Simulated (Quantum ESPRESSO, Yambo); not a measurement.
A convergence test on MgO (Periclase).

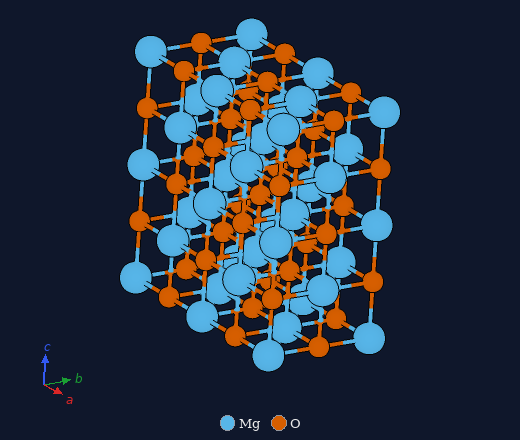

The structure (magnesium blue, oxygen orange). 2×1×2 conventional cells are drawn. Some periodic images of atoms are drawn too.

The database entry behind the starting cell differs from later determinations by our own check (about 0.1 % long), so it need not match the best structure at ambient conditions.

Symmetry: Fm-3m, No. 225, cubic system. Conventional cell: a = 4.217 Å, b = 4.217 Å, c = 4.217 Å, α = 90.00°, β = 90.00°, γ = 90.00°. Nearest to Mg lie 6 O at 2.11 Å. Nearest to O lie 6 Mg at 2.11 Å. Farther neighbours and most contacts between anions are not listed.

```xyz
2
Lattice="0.0000 2.1085 2.1085 2.1085 0.0000 2.1085 2.1085 2.1085 0.0000" Properties=species:S:1:pos:R:3 pbc="T T T"
Mg    0.0000    0.0000    0.0000
O     2.1085    2.1085    2.1085
```

The cell and positions come from the Crystallography Open Database and are kept as given unless a step says otherwise.

Program: Yambo 5.3.0; PBE start, 4×4×4 mesh, Godby-Needs plasmon pole.

```
bands  screening cutoff (eV)  gap on the mesh (eV)
   63                  210.9                 6.923
  229                  210.9                 7.047
   63                  353.7                 6.927
```

If the two steps added up, what gap would 229 bands at 353.7 eV give? Do they add up?

From the first row, the second adds +0.124 eV and the third +0.004 eV, so the sum predicts 6.923 +0.124 +0.004 = 7.051 eV. The run gave 7.065 eV, +0.014 eV from that. The steps nearly add up here.

Limits: not at the basis limit; coarse k mesh.

Measured cost of this study's runs, whether or not they are used above (PBE, MgO, 2 atoms, cutoff 76 Ry), all on 4 MPI ranks of Arm Neoverse V1, shared host:

| program | run | k-mesh | bands | wall time |
| --- | --- | --- | --- | --- |
| Quantum ESPRESSO's pw.x | SCF | 8×8×8 | – | 2.2 s |
| Quantum ESPRESSO's pw.x | states at fixed density | 4×4×4 | 229 | 7.3 s |

Each time is that of one step. Some steps read the files of earlier runs, which need not all be listed here.

[Paths, hosts, dates, memory and timing lines, banners, echoed tables and standing remarks are left out of the program output.]

[Logs are printed without paths, hosts, clocks, repeated set-up lines and the standing remarks that a program may print on its own settings, such as how far it seeks lower states.]

[Runs of the session that timed out or met a known fault of the program may be left out.]

[Hosts, paths, dates, database ids (printed as entryN), source tags and the programs' standing remarks are cut or masked in the printed files.]

[This study's Quantum ESPRESSO runs used version 7.5.]
